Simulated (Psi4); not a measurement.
**MP3/def2-TZVP run of CH4O (SMILES CO)**

What is the vertical ionisation energy of CH4O at MP3/def2-TZVP? 

The calculation is run with Psi4 1.11.

2 further runs of the same task are left out: 2 set aside as unsound or not needed.

**Measured values to compare with.**

From NIST CCCBDB, for the gas: vertical ionisation energy 10.96 eV.

The runs below are set against these values where they give the same quantity.

## (1) The molecule

CH4O: 6 atoms, total charge 0, spin state singlet. As SMILES, `CO`. Geometry: relaxed at PBE0-D4/def2-TZVP.

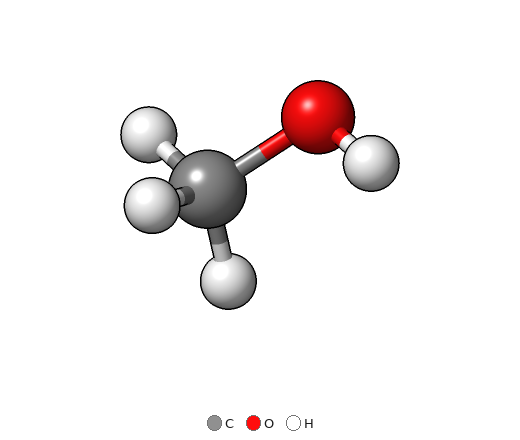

The structure, seen from a chosen angle (carbon grey, oxygen red, hydrogen white).

## (2) A single-point energy at MP3/def2-TZVP

input.json

```json
{
 "schema_name": "qcschema_input",
 "schema_version": 1,
 "molecule": {
  "schema_name": "qcschema_molecule",
  "schema_version": 2,
  "symbols": ["C", "O", "H", "H", "H", "H"],
  "geometry": [-0.16705179, -0.3919292, -0.52099749, -0.31180481, 0.59809832, 1.94660688, -1.63404618, -1.83001078, -0.68200216, 1.66069132, -1.29181678, -0.90555676, -0.51532831, 1.04766416, -1.97174024, 0.96772875, 1.86799427, 2.13368977],
  "molecular_charge": 0,
  "molecular_multiplicity": 1,
  "fix_symmetry": "c1"
 },
 "driver": "energy",
 "model": {
  "method": "mp3",
  "basis": "def2-TZVP"
 },
 "keywords": {
  "puream": true,
  "e_convergence": 1e-09,
  "d_convergence": 1e-08,
  "scf_type": "pk",
  "num_frozen_docc": 2,
  "mp_type": "conv"
 }
}
```

Run with:

```
psi4 --qcschema input.json -n 1 --memory 1600MB
```

stdout:

```text
[...]
  Running in c1 symmetry.
[...]
  Nuclear repulsion =   40.458002640286594
[...]
  Multiplicity = 1
[...]
  Nalpha       = 9
  Nbeta        = 9
[...]
    Number of basis functions: 86
[...]
   @RHF iter   1:  -115.01380717089692   -5.82943e-01   4.72172e-03 ADIIS/DIIS
[...]
   @RHF iter  11:  -115.09238475678056   -1.93268e-12   2.86958e-09 DIIS
[...]
    Orbital Energies [Eh]
    ---------------------
    Doubly Occupied:
       1A    -20.554388     2A    -11.269673     3A     -1.359477
       4A     -0.923529     5A     -0.692342     6A     -0.620024
       7A     -0.595085     8A     -0.501096     9A     -0.449529
[...]
  @RHF Final Energy:  -115.09238475678056
   => Energetics <=
    Nuclear Repulsion Energy =             40.4580026402865940
    One-Electron Energy =                -237.1704891915567259
    Two-Electron Energy =                  81.6201017944895710
    Total Energy =                       -115.0923847567805609
[...]
 Multipole Moments:
 ------------------------------------------------------------------------------------
     Multipole            Electronic (a.u.)      Nuclear  (a.u.)        Total (a.u.)
 ------------------------------------------------------------------------------------
 L = 1.  Multiply by 2.5417464519 to convert [e a0] to [Debye]
 Dipole X            :         -0.1694724            0.6406786            0.4712063
 Dipole Y            :          0.6018226           -0.3895885            0.2122341
 Dipole Z            :          1.6654466           -2.1569239           -0.4914773
 Magnitude           :                                                    0.7131820
[...]
	SCS-MP2 Total Energy (a.u.)        :  -115.50680827103008
	SOS-MP2 Total Energy (a.u.)        :  -115.50644039703155
[...]
	SOS-PI-MP2 Total Energy (a.u.)     :  -115.53829083089701
[...]
	MP2 Total Energy (a.u.)            :  -115.50754401902709
[...]
	SCS-MP3 Total Energy (a.u.)        :  -115.51095154255542
[...]
	MP3 Total Energy (a.u.)            :  -115.52411710512845
[...]
```

The result, in JSON:

```text
{
 "driver": "energy",
 "model": {
  "method": "mp3",
  "basis": "def2-TZVP"
 },
 "success": true,
 "return_result": -115.52411710512845,
 "properties": {
  "calcinfo_nbasis": 86,
  "calcinfo_nmo": 86,
  "calcinfo_nalpha": 9,
  "calcinfo_nbeta": 9,
  "calcinfo_natom": 6,
  "nuclear_repulsion_energy": 40.458002640286594,
  "return_energy": -115.52411710512845,
  "scf_one_electron_energy": -237.17048919155673,
  "scf_two_electron_energy": 81.62010179448957,
  "scf_dipole_moment": [0.47120625423405826, 0.21223407398594618, -0.49147730104626675],
  "scf_total_energy": -115.09238475678056,
  "scf_iterations": 11,
  "mp2_same_spin_correlation_energy": -0.0966549235919278,
  "mp2_opposite_spin_correlation_energy": -0.31850433865461053,
  "mp2_singles_energy": 0.0,
  "mp2_doubles_energy": -0.4151592622465384,
  "mp2_correlation_energy": -0.415159262246533,
  "mp2_total_energy": -115.5075440190271
 }
}
```

Wall time 6 s (1 thread of Intel Xeon Platinum 8559C (Emerald Rapids), shared host); peak memory 0.77 GiB.

## (3) The doublet cation

input.inp

```
memory 1600 MB

molecule m {
  1 2
  C
  O 1 r2
  H 1 r3 2 a3
  H 1 r4 3 a4 2 d4
  H 1 r5 3 a5 4 d5
  H 2 r6 1 a6 3 d6

  r2 = 1.409061
  r3 = 1.090423
  a3 = 107.04901
  r4 = 1.097112
  a4 = 108.07198
  d4 = 121.29757
  r5 = 1.097119
  a5 = 108.07886
  d5 = 117.4041
  r6 = 0.959088
  a6 = 108.52949
  d6 = 179.86841
  symmetry c1
  no_reorient
  no_com
}

set {
  reference       uhf
  puream          true
  e_convergence   1e-09
  d_convergence   1e-08
  scf_type        pk
  num_frozen_docc 2
  maxiter         200
  mp_type         conv
}

energy("mp3/def2-TZVP")
```

Run with:

```
psi4 input.inp input.out -n 1
```

input.out:

```text
[...]
  Running in c1 symmetry.
[...]
  Nuclear repulsion =   40.457995425387161
[...]
  Multiplicity = 2
[...]
  Nalpha       = 9
  Nbeta        = 8
[...]
    Number of basis functions: 86
[...]
   @UHF iter   1:  -114.64608452704063   -2.15221e-01   3.26823e-03 ADIIS/DIIS
[...]
   @UHF iter  15:  -114.73612206097478   -7.10543e-12   5.46431e-09 DIIS
[...]
   @S^2 Observed:                7.618852393E-01
[...]
    Orbital Energies [Eh]
    ---------------------
    Alpha Occupied:
       1A    -21.058921     2A    -11.557087     3A     -1.845166
       4A     -1.262857     5A     -1.096467     6A     -1.089717
       7A     -0.989795     8A     -0.830550     9A     -0.820083
    Alpha Virtual:
      10A     -0.111873    11A     -0.031941    12A      0.007864
      13A      0.020874    14A      0.028049    15A      0.100390
      16A      0.101028    17A      0.201450    18A      0.260480
      19A      0.275713    20A      0.314495    21A      0.315301
      22A      0.388715    23A      0.399990    24A      0.446824
      25A      0.455096    26A      0.586501    27A      0.628723
[...]
  @UHF Final Energy:  -114.73612206097478
   => Energetics <=
    Nuclear Repulsion Energy =             40.4579954253871605
    One-Electron Energy =                -230.6395232695607547
    Two-Electron Energy =                  75.4454057831988081
    Total Energy =                       -114.7361220609747789
  UHF NO Occupations:
  HONO-2 :    7  A 1.9979029
  HONO-1 :    8  A 1.9977819
[...]
 Multipole Moments:
 ------------------------------------------------------------------------------------
     Multipole            Electronic (a.u.)      Nuclear  (a.u.)        Total (a.u.)
 ------------------------------------------------------------------------------------
 L = 1.  Multiply by 2.5417464519 to convert [e a0] to [Debye]
 Dipole X            :          0.0002558           -0.0017410           -0.0014852
 Dipole Y            :         -0.0713564           -0.6844986           -0.7558550
 Dipole Z            :          2.0995538           -2.1785384           -0.0789846
 Magnitude           :                                                    0.7599721
[...]
	SCS-MP2 Total Energy (a.u.)        :  -115.09459507282686
	SOS-MP2 Total Energy (a.u.)        :  -115.09557823656650
[...]
	SOS-PI-MP2 Total Energy (a.u.)     :  -115.12322871161201
[...]
	MP2 Total Energy (a.u.)            :  -115.09262874534758
[...]
	SCS-MP3 Total Energy (a.u.)        :  -115.10110237899444
[...]
	MP3 Total Energy (a.u.)            :  -115.11865797001791
[...]
```

Wall time 12 s (1 thread of Intel Xeon Platinum 8559C (Emerald Rapids), shared host); peak memory 0.8 GiB.

## (4) What came out

Level: MP3/def2-TZVP, 2 core orbitals frozen.

| quantity | value |
| --- | --- |
| singlet CH4O: total energy | -115.52412 Eh |
| singlet CH4O: HOMO energy (Hartree–Fock orbitals) | -12.23 eV |
| singlet CH4O: LUMO energy (Hartree–Fock orbitals) | 3.74 eV |
| singlet CH4O: HOMO–LUMO gap (Hartree–Fock orbitals) | 15.97 eV |
| singlet CH4O: correlation energy (2 core orbitals frozen) | -431.7 mEh |
| doublet cation: total energy | -115.11866 Eh |
| doublet cation: HOMO energy (Hartree–Fock orbitals) (highest over α and β) | -22.05 eV |
| doublet cation: LUMO energy (Hartree–Fock orbitals) (lowest over α and β) | -7.28 eV |
| doublet cation: correlation energy (2 core orbitals frozen) | -382.5 mEh |
| doublet cation: ⟨S²⟩ of the reference determinant | 0.762 |
| vertical ionisation energy (to the doublet cation) | 11.033 eV |

The vertical ionisation energy comes to 11.03 eV (254 kcal/mol). The measured vertical value is 10.96 eV (NIST CCCBDB): this level is 0.07 eV (0.7 %) too high.
